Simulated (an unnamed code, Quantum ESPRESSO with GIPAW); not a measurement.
# SiO2: NMR parameters from first principles

Wanted: NMR shieldings and quadrupolar couplings for each site of SiO2.

Program: Quantum ESPRESSO with GIPAW 8.0dev (patched build). Level of theory: DFT, PBEsol, plane-wave PAW (pslibrary 1.0.0 recipes), scalar-relativistic, GIPAW; a patched development version of the program. Results are calculated unless marked as measured.

## Step 1: The starting structure

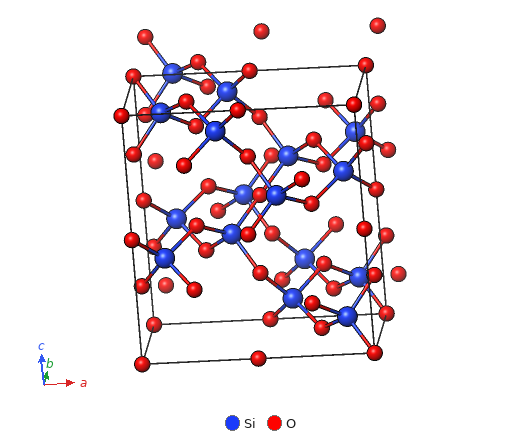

Start, viewed slightly off an axis; silicon blue, oxygen red. 1×2×1 cells are drawn. Bonds to atoms that aren't drawn are left out. Some periodic images of atoms are drawn too.

The cell is a computed entry of the Materials Project; it need not be the form that is stable at ambient conditions.

This structure had its atoms relaxed beforehand (DFT, PBEsol, plane-wave PAW (pslibrary 1.0.0 recipes), Quantum ESPRESSO with GIPAW), starting from the database entry, since shieldings follow bond lengths closely.

## Step 2: The SCF step

GIPAW is a response on top of the ground state, so the wavefunctions come first. Their errors pass straight into the induced current, hence the tight threshold. No empty states are asked for: the response is solved without them. The mesh has a spacing of 0.38 Å⁻¹ at most. The PAW files were made with ld1.x from the pslibrary 1.0.0 recipes, with GIPAW reconstruction switched on.

Contents of scf.in:

```
&control
  calculation = 'scf'
  prefix = 'x'
  outdir = './tmp/'
  pseudo_dir = './'
/
&system
  ibrav = 0
  nat = 24
  ntyp = 2
  ecutwfc = 55
  ecutrho = 330
  nbnd = 64
/
&electrons
  conv_thr = 1.0d-10
  mixing_beta = 0.7
  electron_maxstep = 100
/
ATOMIC_SPECIES
  Si 28.085 Si.pbesol-n-kjpaw_psl.1.0.0-gipaw.UPF
  O 15.999 O.pbesol-n-kjpaw_psl.1.0.0-gipaw.UPF
CELL_PARAMETERS angstrom
  7.62682700 0.00000000 0.00000000
  0.00000000 4.22443100 0.00000000
  0.00000000 0.00000000 8.49738900
ATOMIC_POSITIONS crystal
  Si 0.11905340 0.76871754 0.88476904
  Si 0.88094660 0.76871754 0.61523096
  Si 0.38094660 0.23128246 0.88476904
  Si 0.61905340 0.76871754 0.11523097
  Si 0.61905340 0.23128246 0.61523096
  Si 0.11905340 0.23128246 0.38476903
  Si 0.38094660 0.76871754 0.38476903
  Si 0.88094660 0.23128246 0.11523097
  O -0.00000000 0.00000000 0.50000000
  O 0.50000000 0.00000000 0.00000000
  O 0.00000000 0.59673310 0.75000000
  O 0.50000000 -0.00000000 0.50000000
  O 0.75000000 0.00000000 0.21142962
  O 0.00000000 0.00000000 0.00000000
  O 0.75000000 0.50000000 0.03299626
  O 0.75000000 0.50000000 0.53299626
  O 0.25000000 0.50000000 0.96700374
  O 0.50000000 0.59673310 0.25000000
  O 0.50000000 0.40326690 0.75000000
  O 0.25000000 0.50000000 0.46700374
  O 0.25000000 0.00000000 0.78857038
  O 0.00000000 0.40326690 0.25000000
  O 0.75000000 0.00000000 0.71142962
  O 0.25000000 0.00000000 0.28857038
K_POINTS automatic
  3 4 2 1 1 1
```

Command:

```sh
mpirun -np 4 pw.x -nk 4 -in scf.in > scf.out
```

What it wrote:

```text
using ibrav=0 with symmetry is DISCOURAGED, use correct ibrav instead

     bravais-lattice index     =            0
     lattice parameter (alat)  =      14.4126  a.u.
     unit-cell volume          =    1847.5416 (a.u.)^3
     number of atoms/cell      =           24
     number of atomic types    =            2
     number of electrons       =       128.00
     number of Kohn-Sham states=           64
     kinetic-energy cutoff     =      55.0000  Ry
     charge density cutoff     =     330.0000  Ry
     scf convergence threshold =      1.0E-10
     mixing beta               =       0.7000
     number of iterations used =            8  plain     mixing
     Exchange-correlation= SLA-PW-PSX-PSC
                           (   1   4  10   8   0   0   0)
[...]
Si                4.00    28.08500     Si( 1.00)
     O                 6.00    15.99900     O ( 1.00)

      8 Sym. Ops., with inversion, found ( 6 have fractional translation)
[...]
number of k points=     4
[...]
Dense  grid:   187069 G-vectors     FFT dimensions: (  90,  48,  96)

     Smooth grid:   101767 G-vectors     FFT dimensions: (  72,  40,  80)

     Check: negative core charge=   -0.000003

     Initial potential from superposition of free atoms

     starting charge     127.9957, renormalised to     128.0000
     Starting wfcs are   96 randomized atomic wfcs

     Self-consistent Calculation

     iteration #  1     ecut=    55.00 Ry     beta= 0.70
     Davidson diagonalization with overlap
     ethr =  1.00E-02,  avg # of iterations =  2.0

     total energy              =   -1020.71262702 Ry
     estimated scf accuracy    <       7.40565979 Ry

     iteration #  2     ecut=    55.00 Ry     beta= 0.70
     Davidson diagonalization with overlap
     ethr =  5.79E-03,  avg # of iterations =  7.2

     total energy              =   -1025.50499544 Ry
     estimated scf accuracy    <       2.97107652 Ry

     iteration #  3     ecut=    55.00 Ry     beta= 0.70
     Davidson diagonalization with overlap
     ethr =  2.32E-03,  avg # of iterations =  2.0

     total energy              =   -1025.28213876 Ry
     estimated scf accuracy    <       0.89435274 Ry

[...]
total energy              =   -1026.09627080 Ry
[...]
iteration # 36     ecut=    55.00 Ry     beta= 0.70
     Davidson diagonalization with overlap
     ethr =  1.01E-13,  avg # of iterations =  1.2

     total energy              =   -1026.09627080 Ry
     estimated scf accuracy    <          1.3E-10 Ry

     iteration # 37     ecut=    55.00 Ry     beta= 0.70
     Davidson diagonalization with overlap
     ethr =  1.01E-13,  avg # of iterations =  2.0

     End of self-consistent calculation
     [one-electron energies left out]

!    total energy              =   -1026.09627080 Ry
     total all-electron energy =     -7034.950223 Ry
     estimated scf accuracy    <          6.8E-11 Ry

     The total energy is the sum of the following terms:
     one-electron contribution =    -207.62213648 Ry
     hartree contribution      =     181.42614388 Ry
     xc contribution           =    -169.19098891 Ry
     ewald contribution        =    -407.57062371 Ry
     one-center paw contrib.   =    -423.13866559 Ry

     convergence has been achieved in  37 iterations
[...]
JOB DONE.
```

The job ended after 2.6 min (4 MPI ranks of Arm Neoverse V2, shared host; peak memory 1.5 GiB).

It converged in 37 cycles to an estimated accuracy of 7e-11 Ry, on 4 irreducible k-points.

## Step 3: GIPAW: job nmr

A uniform field breaks periodicity, so gipaw.x applies it as a wave of small q and takes the limit. It solves for the first-order states, builds the induced current and gets the field at each nucleus by Biot–Savart; the PAW spheres add what the smooth waves miss near the nuclei. pawproj makes the reconstruction use the PAW data sets' own projectors.

Contents of nmr.in:

```
&inputgipaw
  job = 'nmr'
  prefix = 'x'
  tmp_dir = './tmp/'
  restart_mode = 'from_scratch'
  verbosity = 'low'
  q_gipaw = 0.01
  spline_ps = .true.
  conv_threshold = 1.0d-11
  use_nmr_macroscopic_shape = .false.
  pawproj(1) = .true.
  pawproj(2) = .true.
/
```

Command:

```sh
mpirun -np 4 gipaw.x -in nmr.in > nmr.out
```

What it wrote:

```text
[banner, memory and clock lines left out]
[a note of our patched build left out]

     Parallelizing q-star over 1 images

     IMPORTANT: XC functional enforced from input :
     Exchange-correlation= PBESOL
                           (   1   4  10   8   0   0   0)
     Any further DFT definition will be discarded
     Please, verify this is what you really want

     Check: negative core charge=   -0.000003
[...]
alpha_pv=     38.5535 eV

     spline_ps is .false., expect some extrapolation errors

     q-space interpolation up to    66.00 Rydberg

     GIPAW job: nmr
     NMR macroscopic correction: no
[...]
Computing the magnetic susceptibility     isolve=0    ethr=  0.1000E-10
     Starting from scratch
     k-point #    1 of     4      pool #  1    cpu time:       1.5
[...]
End of magnetic susceptibility calculation

     f-sum rule (1st term):
          -120.6933          0.0000          0.0000
             0.0000       -120.6803          0.0000
             0.0000          0.0000       -120.6674

     f-sum rule (2nd term):
            -2.7522          0.0000          0.0000
             0.0000         -2.7617          0.0000
             0.0000          0.0000         -2.7759

     f-sum rule (should be  -123.4390):
          -123.4454          0.0000          0.0000
             0.0000       -123.4420          0.0000
             0.0000          0.0000       -123.4433

[... susceptibilities left out ...]
     Contributions to the NMR chemical shifts: -------------------------------

     Macroscopic shape contribution in ppm:                    0.00
             0.0000          0.0000          0.0000
             0.0000          0.0000          0.0000
             0.0000          0.0000          0.0000

     Core contribution in ppm:

     Atom  1  Si  pos: (  0.119053  0.425786  0.985761)  core sigma:         836.91
     Atom  2  Si  pos: (  0.880947  0.425786  0.685456)  core sigma:         836.91
     Atom  3  Si  pos: (  0.380947  0.128105  0.985761)  core sigma:         836.91
     Atom  4  Si  pos: (  0.619053  0.425786  0.128384)  core sigma:         836.91
     Atom  5  Si  pos: (  0.619053  0.128105  0.685456)  core sigma:         836.91
     Atom  6  Si  pos: (  0.119053  0.128105  0.428688)  core sigma:         836.91
     Atom  7  Si  pos: (  0.380947  0.425786  0.428688)  core sigma:         836.91
     Atom  8  Si  pos: (  0.880947  0.128105  0.128384)  core sigma:         836.91
     Atom  9  O   pos: (  0.000000  0.000000  0.557072)  core sigma:         270.50
     Atom 10  O   pos: (  0.500000  0.000000  0.000000)  core sigma:         270.50
     Atom 11  O   pos: (  0.000000  0.330525  0.835609)  core sigma:         270.50
     Atom 12  O   pos: (  0.500000  0.000000  0.557072)  core sigma:         270.50
     Atom 13  O   pos: (  0.750000  0.000000  0.235563)  core sigma:         270.50
     Atom 14  O   pos: (  0.000000  0.000000  0.000000)  core sigma:         270.50
     Atom 15  O   pos: (  0.750000  0.276946  0.036763)  core sigma:         270.50
     Atom 16  O   pos: (  0.750000  0.276946  0.593835)  core sigma:         270.50
     Atom 17  O   pos: (  0.250000  0.276946  1.077382)  core sigma:         270.50
     Atom 18  O   pos: (  0.500000  0.330525  0.278536)  core sigma:         270.50
[...]
Atom 23  O   pos: (  0.750000  0.000000  0.792636)  core sigma:         270.50
     Atom 24  O   pos: (  0.250000  0.000000  0.321509)  core sigma:         270.50

     Bare contribution in ppm:

     Atom  1  Si  pos: (  0.119053  0.425786  0.985761)  bare sigma:         -28.34
[...]
Atom  2  Si  pos: (  0.880947  0.425786  0.685456)  bare sigma:         -28.34
[...]
Atom  3  Si  pos: (  0.380947  0.128105  0.985761)  bare sigma:         -28.34
[...]
Atom  4  Si  pos: (  0.619053  0.425786  0.128384)  bare sigma:         -28.34
[...]
Atom  5  Si  pos: (  0.619053  0.128105  0.685456)  bare sigma:         -28.34
[...]
Atom  6  Si  pos: (  0.119053  0.128105  0.428688)  bare sigma:         -28.34
[...]
Atom  7  Si  pos: (  0.380947  0.425786  0.428688)  bare sigma:         -28.34
[...]
Atom  8  Si  pos: (  0.880947  0.128105  0.128384)  bare sigma:         -28.34
[...]
Atom  9  O   pos: (  0.000000  0.000000  0.557072)  bare sigma:          48.22
[...]
Atom 10  O   pos: (  0.500000  0.000000  0.000000)  bare sigma:          48.22
[...]
Atom 11  O   pos: (  0.000000  0.330525  0.835609)  bare sigma:          50.54
[...]
Atom 12  O   pos: (  0.500000  0.000000  0.557072)  bare sigma:          48.22
[...]
Atom 13  O   pos: (  0.750000  0.000000  0.235563)  bare sigma:          44.09
[...]
Atom 14  O   pos: (  0.000000  0.000000  0.000000)  bare sigma:          48.22
[...]
Atom 15  O   pos: (  0.750000  0.276946  0.036763)  bare sigma:          46.80
[...]
Atom 16  O   pos: (  0.750000  0.276946  0.593835)  bare sigma:          46.80
[...]
Atom 23  O   pos: (  0.750000  0.000000  0.792636)  para_oo sigma:          -2.29
[...]
Atom 24  O   pos: (  0.250000  0.000000  0.321509)  para_oo sigma:          -2.29
[...]
Paramagnetic US L_R Q_R contribution in ppm:

     Atom  1  Si  pos: (  0.119053  0.425786  0.985761)  para_lq sigma:           1.46
[...]
Atom  2  Si  pos: (  0.880947  0.425786  0.685456)  para_lq sigma:           1.46
[...]
Atom  3  Si  pos: (  0.380947  0.128105  0.985761)  para_lq sigma:           1.46
[...]
Atom  4  Si  pos: (  0.619053  0.425786  0.128384)  para_lq sigma:           1.46
[...]
Atom  5  Si  pos: (  0.619053  0.128105  0.685456)  para_lq sigma:           1.46
[...]
Atom  6  Si  pos: (  0.119053  0.128105  0.428688)  para_lq sigma:           1.46
[...]
Atom  7  Si  pos: (  0.380947  0.425786  0.428688)  para_lq sigma:           1.46
[...]
Atom  8  Si  pos: (  0.880947  0.128105  0.128384)  para_lq sigma:           1.46
[...]
Atom  9  O   pos: (  0.000000  0.000000  0.557072)  para_lq sigma:        -207.72
[...]
Atom 10  O   pos: (  0.500000  0.000000  0.000000)  para_lq sigma:        -207.72
[...]
Atom 11  O   pos: (  0.000000  0.330525  0.835609)  para_lq sigma:        -204.33
[...]
Atom 12  O   pos: (  0.500000  0.000000  0.557072)  para_lq sigma:        -207.72
[...]
Atom 13  O   pos: (  0.750000  0.000000  0.235563)  para_lq sigma:        -203.79
[...]
Atom 14  O   pos: (  0.000000  0.000000  0.000000)  para_lq sigma:        -207.72
[...]
Atom 15  O   pos: (  0.750000  0.276946  0.036763)  para_lq sigma:        -207.39
[...]
Atom 16  O   pos: (  0.750000  0.276946  0.593835)  para_lq sigma:        -207.39
[...]
Atom 17  O   pos: (  0.250000  0.276946  1.077382)  para_lq sigma:        -207.39
[...]
Atom 18  O   pos: (  0.500000  0.330525  0.278536)  para_lq sigma:        -204.33
[...]
Atom 23  O   pos: (  0.750000  0.000000  0.792636)  para_lq sigma:        -203.79
[...]
Atom 24  O   pos: (  0.250000  0.000000  0.321509)  para_lq sigma:        -203.79
[...]
Total NMR chemical shifts in ppm: ---------------------------------------
     (adopting the Simpson convention for anisotropy and asymmetry)-----------

     Atom  1  Si  pos: (  0.119053  0.425786  0.985761)  Total sigma:         421.70
           425.4569          4.3434          6.6542
            -6.4064        419.8998        -11.7781
             7.8176         17.0596        419.7359

     Si      1    anisotropy:     13.08    eta:    0.8576
[...]
Atom  2  Si  pos: (  0.880947  0.425786  0.685456)  Total sigma:         421.70
[... its tensor is left out ...]
     Atom  3  Si  pos: (  0.380947  0.128105  0.985761)  Total sigma:         421.70
[... its tensor is left out ...]
     Atom  4  Si  pos: (  0.619053  0.425786  0.128384)  Total sigma:         421.70
[... its tensor is left out ...]
     Atom  5  Si  pos: (  0.619053  0.128105  0.685456)  Total sigma:         421.70
[... its tensor is left out ...]
     Atom  6  Si  pos: (  0.119053  0.128105  0.428688)  Total sigma:         421.70
[... its tensor is left out ...]
     Atom  7  Si  pos: (  0.380947  0.425786  0.428688)  Total sigma:         421.70
[... its tensor is left out ...]
     Atom  8  Si  pos: (  0.880947  0.128105  0.128384)  Total sigma:         421.70
[... its tensor is left out ...]
     Atom  9  O   pos: (  0.000000  0.000000  0.557072)  Total sigma:         174.49
           178.3572         25.6257        -28.8188
            19.6050        169.6834        -11.6851
           -30.0827        -25.0356        175.4373

     O       9    anisotropy:     71.86    eta:    0.1557
[...]
Atom 10  O   pos: (  0.500000  0.000000  0.000000)  Total sigma:         174.49
[... its tensor is left out ...]
     Atom 11  O   pos: (  0.000000  0.330525  0.835609)  Total sigma:         180.75
           184.4617         -0.0000         29.2240
            -0.0000        155.2411          0.0000
            27.9339         -0.0000        202.5335

     O      11    anisotropy:     64.09    eta:    0.1939
[...]
Atom 12  O   pos: (  0.500000  0.000000  0.557072)  Total sigma:         174.49
[... its tensor is left out ...]
     Atom 13  O   pos: (  0.750000  0.000000  0.235563)  Total sigma:         158.04
           156.3540         11.1869         -0.0000
            10.6848        161.2286         -0.0000
            -0.0000         -0.0000        156.5275

     O      13    anisotropy:     17.94    eta:    0.7476
[...]
Atom 14  O   pos: (  0.000000  0.000000  0.000000)  Total sigma:         174.49
[... its tensor is left out ...]
     Atom 15  O   pos: (  0.750000  0.276946  0.036763)  Total sigma:         168.85
           166.9006        -23.6064          0.0000
           -30.9722        186.9650         -0.0000
             0.0000         -0.0000        152.6830

     O      15    anisotropy:     55.74    eta:    0.1299
[...]
Atom 16  O   pos: (  0.750000  0.276946  0.593835)  Total sigma:         168.85
[... its tensor is left out ...]
     Atom 17  O   pos: (  0.250000  0.276946  1.077382)  Total sigma:         168.85
[... its tensor is left out ...]
     Atom 18  O   pos: (  0.500000  0.330525  0.278536)  Total sigma:         180.75
[... its tensor is left out ...]
     Atom 19  O   pos: (  0.500000  0.223366  0.835609)  Total sigma:         180.75
[... its tensor is left out ...]
     Atom 20  O   pos: (  0.250000  0.276946  0.520310)  Total sigma:         168.85
[... its tensor is left out ...]
     Atom 21  O   pos: (  0.250000  0.000000  0.878582)  Total sigma:         158.04
[... its tensor is left out ...]
     Atom 22  O   pos: (  0.000000  0.223366  0.278536)  Total sigma:         180.75
[... its tensor is left out ...]
     Atom 23  O   pos: (  0.750000  0.000000  0.792636)  Total sigma:         158.04
[... its tensor is left out ...]
     Atom 24  O   pos: (  0.250000  0.000000  0.321509)  Total sigma:         158.04
[... its tensor is left out ...]
```

Elapsed: 14 min, on 4 MPI ranks; peak memory 1 GiB; 54 min of CPU time.

The f-sum rule is met to 0.0064 of 123.4 (0.005 %). Converged shieldings require that this miss be small, but a small miss does not prove them.

From the symmetric part of each tensor, with principal values σ11 ≤ σ22 ≤ σ33: σ_iso is their mean, the span is σ33 − σ11 and the skew 3(σ_iso − σ22)/span. (gipaw.x prints an anisotropy in another convention.)

```csv
site,atom no.,atoms in cell,σ_iso (ppm),span (ppm),skew
Si,1,8,421.7,16.8,0.11
O(1),9,4,174.5,75.6,0.80
O(2),11,4,180.7,68.2,0.76
O(3),13,4,158.0,22.4,0.20
O(4),15,4,168.8,58.1,0.83
```

The macroscopic shape term is switched off. For a spherical sample the valence susceptibility of this run would add about 9 ppm to every site, a rough estimate, since the susceptibility converges slowly and lacks part of the PAW terms. Differences within the crystal don't depend on it, but shieldings of different compounds can't be compared to better than a few ppm without it.

In this run the largest span is that of O(1) (site symmetry -1), with principal values 146.8, 154.3 and 222.4 ppm.

How the isotropic values are made up (ppm). The core part is that of the free atom's core; bare is the current of the smooth valence states; the last two are what the PAW spheres add to the diamagnetic and the paramagnetic current:

```csv
site,core,bare,"reconstruction, dia","reconstruction, para"
Si,836.9,-28.3,1.8,-388.7
O(1),270.5,48.2,18.5,-162.7
O(2),270.5,50.5,18.2,-158.5
O(3),270.5,44.1,18.2,-174.8
O(4),270.5,46.8,18.2,-166.6
```

(Continued in part 2 of 2.)

[Banner, clock, file and message-heading lines were taken out of the pw.x and gipaw.x logs.]

[Logs are printed without paths, hosts, clocks, repeated set-up lines and the standing remarks that a program may print on its own settings, such as how far it seeks lower states.]

[Hosts, paths, dates, database ids (printed as entryN), source tags and the programs' standing remarks are cut or masked in the printed files.]

[Where no reference line passes its bar on scatter, no shift is given, so a measured shift of this compound may stand uncompared.]
